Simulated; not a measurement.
# What a zero-field muon signal says of the site in InF3

Positive muons stop in InF3. The zero-field polarisation below is simulated for a site relaxed by PBE, from the dipoles of the nearest spin-1/2 nuclei alone.

Zero field, powder, muon with the nuclei of the cluster table alone, static positions. The muon polarisation, P(t) by time:

```tsv
time (μs)	muon polarisation, P(t)
0	1
1	-0.0579
2	0.246
3	0.0311
4	-0.0604
5	0.328
6	0.195
7	0.108
8	0.732
9	-0.0423
10	0.280
11	-0.246
12	0.211
13	0.338
14	0.417
15	0.192
```

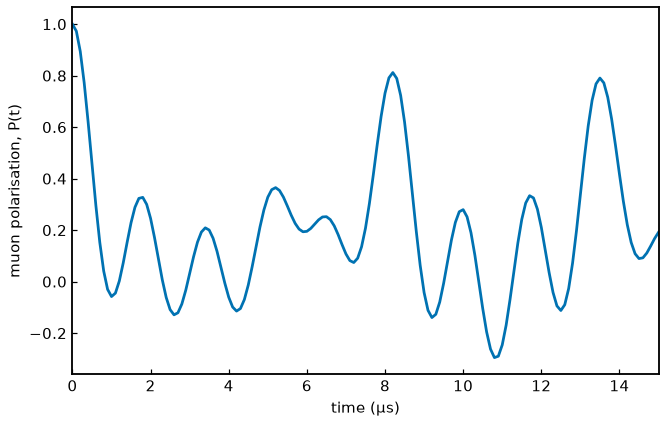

Muon polarisation, P(t), plotted against time.

**Question.** Which nuclei are coupled to the muon, and how far away are they?

The cluster is ¹⁹F at 1.00 Å and ¹⁹F at 1.54 Å. The muon's nearest atoms: F 1.00 Å, F 1.54 Å, F 2.64 Å, F 2.67 Å. Other geometries may fit nearly as well.

Measured cost: 32 s on 4 threads of Arm Neoverse V1, shared host (relaxation of atoms, PBE, In4HF12, 17 atoms, charge +1, k-mesh 2×2×2, cutoff 420 eV).

[Logs are printed without paths, hosts, clocks, repeated set-up lines and the standing remarks that a program may print on its own settings, such as how far it seeks lower states.]

[Hosts, paths, dates, database ids (printed as entryN), source tags and the programs' standing remarks are cut or masked in the printed files.]
